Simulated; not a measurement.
# YZrSb(001) (I4/mmm bulk, the cell from a database of computed structures, not from a measurement, 6 atomic planes (those closer than 0.6 Å count as one), 8 Å, Zr-terminated, slab composition Zr2SbY): simulated STM

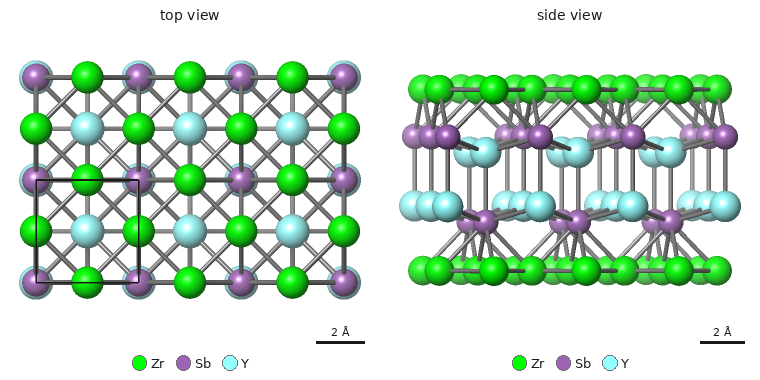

The relaxed structure from above and from the side.

The calculation used DFT PBE, scalar-relativistic, plane waves, PAW. Cutoff 420 eV, 14 × 14 k-points, Gaussian smearing 0.05 eV, dipole correction. The slab is a cut without reconstruction beyond its cell, at the source's lattice constants, with its lower half held fixed and the rest relaxed. No spin polarisation. Spin–orbit coupling is left out; with Sb it can shift levels and gaps. The run warns that the functional's potential is rough in the thin density of the vacuum, where the tip is; weak contrasts and barriers may feel it.

Tersoff–Hamann simulation (s-wave tip); biases are sample biases. Bias windows are sharp sums over the levels of the k mesh.

```yaml
crystal:
  lattice:
    - [4.27805, 0.00000, 0.00000]
    - [0.00000, 4.27805, 0.00000]
    - [0.00000, 0.00000, 25.32324]
  atoms:
    - { symbol: Zr, position: [0.50000, 0.00000, 0.33566] }
    - { symbol: Zr, position: [0.00000, 0.50000, 0.33566] }
    - { symbol: Sb, position: [0.50000, 0.50000, 0.42302] }
    - { symbol: "Y", position: [0.00000, 0.00000, 0.45159] }
    - { symbol: "Y", position: [0.50000, 0.50000, 0.54837] }
    - { symbol: Sb, position: [0.00000, 0.00000, 0.57650] }
    - { symbol: Zr, position: [0.00000, 0.50000, 0.66152] }
    - { symbol: Zr, position: [0.50000, 0.00000, 0.66152] }
```

The last single point, restarted from the relaxation's density, took 4.7 min on 1 thread of Arm Neoverse V2 (shared host), peak memory 1.2 GiB.

### 1. One image

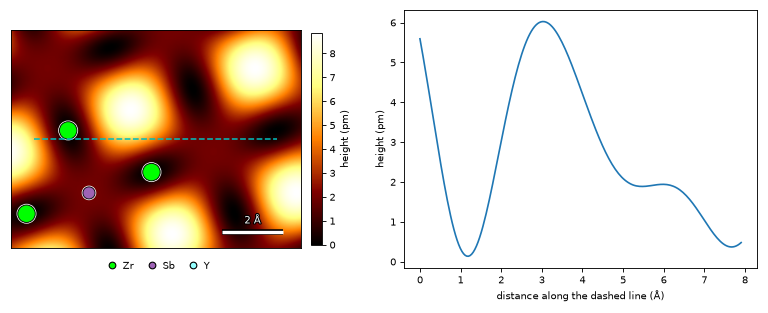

Constant-current image at a set point of 9.5 × 10⁻⁴ e/Å³ of this surface, sample bias −2.00 V. The atoms seen from above are drawn over one corner (deeper ones smaller). The right panel is the profile along the dashed line.

> What lies under the maxima and minima of this image?

The brightest spots lie over the sites above the Y atoms 2.9 Å below the top plane; the darkest points are over the top Zr atoms. The corrugation is 9 pm at a mean tip height of 3.5 Å. So weak a contrast (9 pm) depends on the k-mesh and on the tip.

### 2. Approach curves

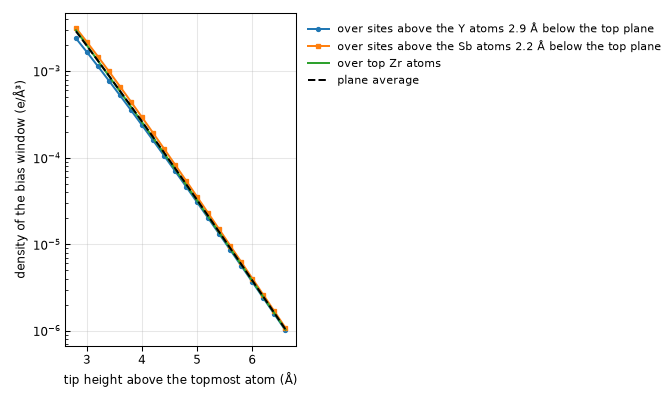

Approach curves over this surface at a sample bias of +1.00 V.

> How fast does the current decay, and what apparent barrier height does that imply?

Near 4 Å the plane average falls as exp(−2.05 z/Å), a factor of 7.8 per ångström, which gives an apparent barrier of 4.0 eV (0.952 eV Å² times the slope squared). The vacuum level lies 4.25 eV above zero bias. The upper edge of the window lies 3.25 eV under it. The curve is still bending at 4 Å, since the potential hasn't yet risen to the vacuum level: further out the slope reaches 2.16 per Å, an apparent barrier of 4.4 eV. That far value is above 3.25 eV. At 4 Å the 0.50 eV of states nearest the upper edge carry 26 % of the density, so deeper states, or ones away from the zone centre, set the barrier.

### 3. Bias series

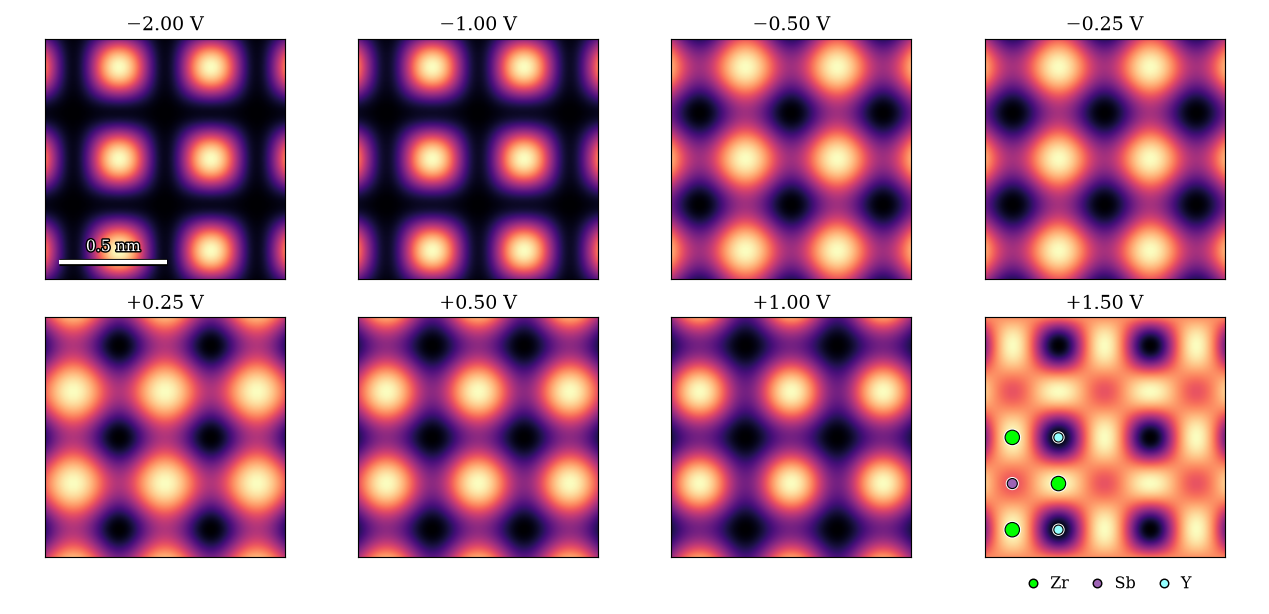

Constant-current images of this surface at 8 sample biases, each on its own colour scale; the last has the atoms seen from above drawn over one corner (deeper ones smaller).

> How do the images change with bias?

```tsv
bias	set point (e/Å³)	corrugation	brightest over
−2.00 V	1.2 × 10⁻⁴	5 pm	sites above the Y atoms 2.9 Å below the top plane
−1.00 V	1.1 × 10⁻⁴	4 pm	sites above the Y atoms 2.9 Å below the top plane
−0.50 V	9.6 × 10⁻⁵	8 pm	sites above the Y atoms 2.9 Å below the top plane
−0.25 V	8.8 × 10⁻⁵	4 pm	sites above the Y atoms 2.9 Å below the top plane
+0.25 V	4.8 × 10⁻⁵	24 pm	sites above the Sb atoms 2.2 Å below the top plane
+0.50 V	6.8 × 10⁻⁵	17 pm	sites above the Sb atoms 2.2 Å below the top plane
+1.00 V	9.3 × 10⁻⁵	8 pm	sites above the Sb atoms 2.2 Å below the top plane
+1.50 V	1.2 × 10⁻⁴	6 pm	top Zr atoms
```

The slab has states at the Fermi level, so this model gives a current down to small biases. Its work function (top face) is 4.25 eV.

The weakest contrasts here depend on the k mesh and on the tip.
